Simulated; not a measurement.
## Single-point calculation of CH6AlFO

CH6AlFO, computed with RKS PBE0-D4/def2-TZVPP.

The geometry is a transition state. The reaction was set up to form Al1–O6 and H2–H5 and to break Al1–H2 and H5–O6 (atoms counted from 1 in the order of the input); sticks are drawn by distance alone. The geometry comes from this level: PBE0-D4/def2-TZVP.

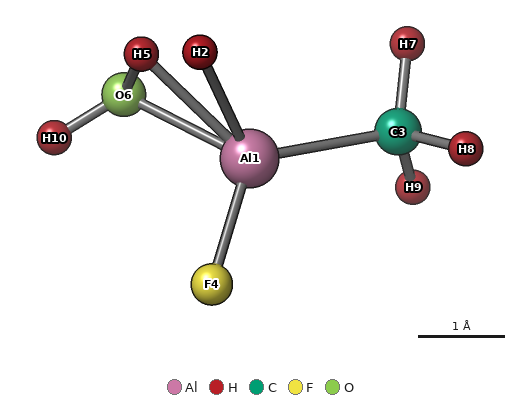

The input geometry (ball-and-stick view, seen at a tilt; atoms are numbered from 1 in the order of the input). Sticks mark near contacts. Bond lengths as drawn: Al–C 1.93 Å, Al–F 1.66 Å, Al–H 1.77 to 1.79 Å, Al–O 1.85 Å, C–H 1.09 Å and H–O 0.96 to 1.22 Å.

Summary:

- outcome: converged
- total energy: −12491.7274 eV
- mean-field energy: −12491.6068 eV
- dispersion energy: −0.1206 eV
- SCF solution under orbital rotations: stable
- HOMO: −8.15 eV
- LUMO: 0.10 eV
- hardware: 4 threads of Arm Neoverse V2, 23 GiB of memory available, shared host
- wall time: 1.8 s (CPU time 6.4 s)
- peak memory: 0.42 GiB

The input:
```yaml
crystal:
  periodic: [false, false, false]
  atoms:
    - {symbol: Al, position_ang: [-0.479260, -0.020887, -0.177862]}
    - {symbol: H, position_ang: [-0.476292, 1.686755, -0.635772]}
    - {symbol: C, position_ang: [0.378455, -0.432502, 1.502285]}
    - {symbol: F, position_ang: [-1.943870, -0.673391, -0.602808]}
    - {symbol: H, position_ang: [0.083290, 1.167155, -1.392928]}
    - {symbol: O, position_ang: [0.565084, 0.088293, -1.704139]}
    - {symbol: H, position_ang: [1.331343, 0.092762, 1.606337]}
    - {symbol: H, position_ang: [-0.250524, -0.154446, 2.352354]}
    - {symbol: H, position_ang: [0.579353, -1.505192, 1.586350]}
    - {symbol: H, position_ang: [0.212321, -0.248547, -2.533818]}
basis:
  gaussian: {orbitals: def2-TZVPP}
hamiltonian: {xc: pbe0, dispersion: d4}
output: {orbitals: {seedname: orbitals}}
```

Launch command:
```bash
dft run in.yaml --threads 4 --pin off --events-out ev --progress --plain --max-ram 9574MiB
```

Output:
```
Functional definition: PBE0
  name "PBE0"
  cite "Adamo & Barone, J. Chem. Phys. 110, 6158 (1999) doi:10.1063/1.478522"
  cite "Perdew, Burke & Ernzerhof, Phys. Rev. Lett. 77, 3865 (1996) doi:10.1103/PhysRevLett.77.3865"
  parent pbe
  parameter a = 0.25
  parameter kappa = 0.804
  parameter beta = 0.06672455060314922
  exchange = (1 - a)*pbe_x(kappa = kappa, mu = beta*pi^2/3) + a*exact_x
  correlation = pbe_c(beta = beta)
1141 factors; their error is unknown
mean field evaluation 1: about -12481.0017 eV, gradient 7.7e1 eV
mean field evaluation 2: about -12470.6783 eV, gradient 1.1e2 eV
mean field evaluation 4: about -12491.5391 eV, gradient 4.6e0 eV
mean field evaluation 8: about -12491.6066 eV, gradient 3.8e-1 eV
mean field -12491.60674385 eV, -459.0580807214 hartree, gradient 5.3e-5 eV, S^2 0.000000; 0 other end points of the search recorded, 0 dependent functions left out
reference -12491.60677577 eV, -459.0580818944 hartree; 21, 21 occupied and 198, 198 virtual orbitals, 1141 factors
Total energy: -12491.72736998 eV, -459.0625136500 hartree
```

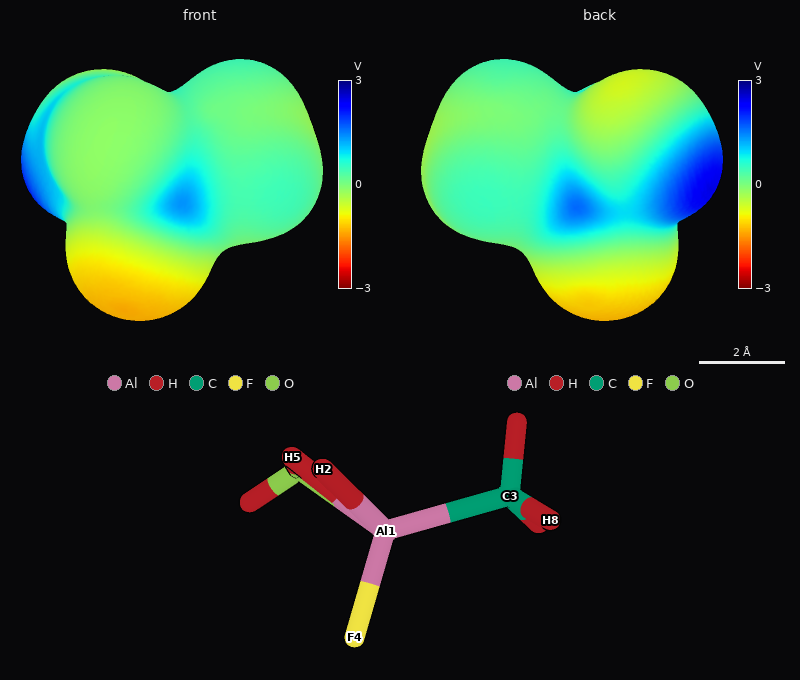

The molecular electrostatic potential painted on the density surface at 0.001 e/bohr³, seen face on and from behind; the colour scale runs from red (negative) to blue (positive). The bare structure is drawn below in the same view. A positive charge is drawn to the negative regions and a negative charge to the positive ones.

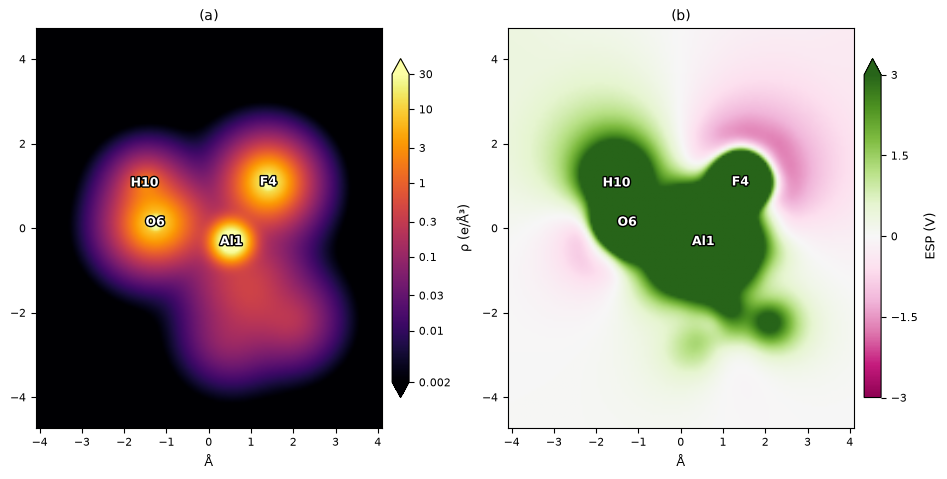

(a) total electron density; (b) electrostatic potential on the plane of atoms F4, Al1 and O6. Atoms in the plane: Al, F, O and H. Al–F (1.66 Å): ρ is about 0.88 e/Å³ halfway. Al–O (1.85 Å): ρ is about 0.65 e/Å³ halfway.

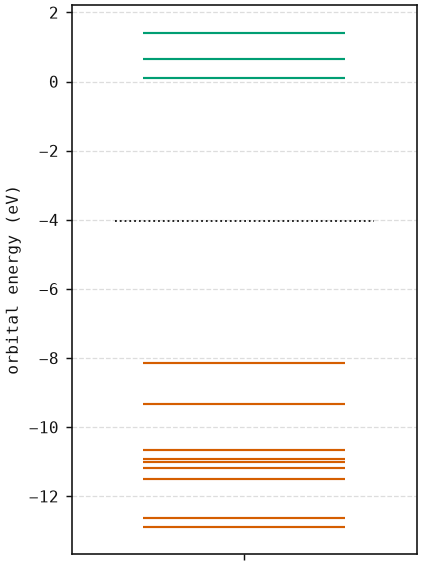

Orbital energies near the frontier; the dotted line parts filled from empty levels, and levels within 0.02 eV of each other stand side by side. Highest filled −8.15 eV, lowest empty 0.10 eV, 8.25 eV apart.
